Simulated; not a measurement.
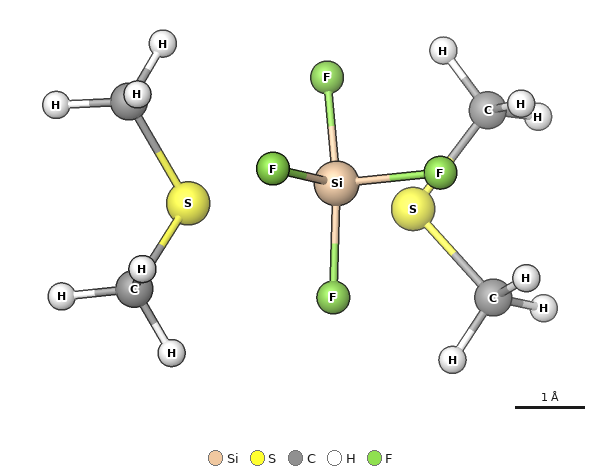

**Figure 1.** The structure (ball-and-stick view, seen at a tilt). Bond lengths as drawn: C–H 1.10 to 1.11 Å, C–S 1.82 Å and F–Si 1.66 to 1.67 Å.

**C$_{4}$H$_{12}$F$_{4}$S$_{2}$Si: single-point calculation**

System: C$_{4}$H$_{12}$F$_{4}$S$_{2}$Si (cis-Si(SMe2)2F4).
Method: RKS r2SCAN0-d3bjatm/STO-3G.

The geometry comes from this level: PBE-D4/def2-SVP.

**Input file**
```yaml
crystal:
  periodic: [false, false, false]
  atoms:
    - {symbol: Si, position_ang: [-0.683546, 0.028070, -0.688103]}
    - {symbol: S, position_ang: [-0.583979, -0.051601, 1.853676]}
    - {symbol: C, position_ang: [-1.710934, -1.445417, 2.145708]}
    - {symbol: C, position_ang: [-1.677814, 1.347615, 2.232731]}
    - {symbol: H, position_ang: [-2.609870, -1.319938, 1.513206]}
    - {symbol: H, position_ang: [-1.969561, -1.507128, 3.219929]}
    - {symbol: H, position_ang: [-1.168811, -2.353046, 1.825662]}
    - {symbol: H, position_ang: [-2.578888, 1.283281, 1.594118]}
    - {symbol: H, position_ang: [-1.935986, 1.348226, 3.308835]}
    - {symbol: H, position_ang: [-1.114020, 2.260364, 1.969791]}
    - {symbol: F, position_ang: [-0.515766, 0.076852, -2.335899]}
    - {symbol: S, position_ang: [1.858545, -0.001632, -0.570597]}
    - {symbol: C, position_ang: [2.216172, 1.424603, -1.636418]}
    - {symbol: C, position_ang: [2.187954, -1.368608, -1.719870]}
    - {symbol: H, position_ang: [1.585921, 1.362948, -2.543542]}
    - {symbol: H, position_ang: [3.293958, 1.452540, -1.885902]}
    - {symbol: H, position_ang: [1.929567, 2.321333, -1.058621]}
    - {symbol: H, position_ang: [1.559457, -1.240348, -2.621222]}
    - {symbol: H, position_ang: [3.265064, -1.403135, -1.971450]}
    - {symbol: H, position_ang: [1.883285, -2.292329, -1.196394]}
    - {symbol: F, position_ang: [-2.333172, 0.040658, -0.532070]}
    - {symbol: F, position_ang: [-0.431654, 1.658444, -0.401370]}
    - {symbol: F, position_ang: [-0.465931, -1.621740, -0.502186]}
basis:
  gaussian: {orbitals: STO-3G, fitting: {mean_field: cc-pVTZ-jkfit}, point_charges: [{charge: 0.50, position_ang: [6.340, -0.652, 0.605]}]}
hamiltonian: {xc: {name: r2SCAN0}, dispersion: d3bjatm}
scf: {lower_state_search: full}
```

Command:
```bash
dft run in.yaml --threads 4 --pin off --events-out ev --progress --plain --max-ram 6963MiB
```

**Output**
```
Functional definition: r2SCAN0
  name "r2SCAN0"
  cite "Bursch, Neugebauer, Ehlert & Grimme, J. Chem. Phys. 156, 134105 (2022) doi:10.1063/5.0086040"
  cite "Furness, Kaplan, Ning, Perdew & Sun, J. Phys. Chem. Lett. 11, 8208 (2020) doi:10.1021/acs.jpclett.0c02405"
  cite "Furness, Kaplan, Ning, Perdew & Sun, J. Phys. Chem. Lett. 11, 9248 (2020) doi:10.1021/acs.jpclett.0c03077"
  parent r2scan
  parameter a = 0.25
  parameter k0 = 0.174
  parameter k1 = 0.065
  parameter a1 = 4.9479
  exchange = (1 - a)*r2scan_x(k0 = k0, k1 = k1, a1 = a1) + a*exact_x
  correlation = r2scan_c
1355 factors; integrals over basis functions are off by at most 8.4e-4 eV
mean field evaluation 1: about -44210.0971 eV, gradient 3.4e1 eV
mean field evaluation 2: about -44210.0720 eV, gradient 3.4e1 eV
mean field evaluation 4: about -44214.6746 eV, gradient 1.7e0 eV
mean field evaluation 8: about -44214.6869 eV, gradient 1.0e-2 eV
mean field -44214.68688450 eV, -1624.8597732141 hartree, gradient 2.0e-5 eV, S^2 0.000000; 0 other end points of the search recorded, 0 dependent functions left out
reference -44214.68689165 eV, -1624.8597734771 hartree; 59, 59 occupied and 20, 20 virtual orbitals, 1355 factors
Total energy: -44214.94383921 eV, -1624.8692161258 hartree
```

**Summary**

- outcome: converged
- total energy: −44214.9438 eV
- mean-field energy: −44214.6869 eV
- dispersion energy: −0.2569 eV
- SCF solution under orbital rotations: stable
- hardware: 4 threads of Arm Neoverse V2, 23 GiB of memory available, shared host
- wall time: 3.4 s (CPU time 12 s)
- peak memory: 0.76 GiB
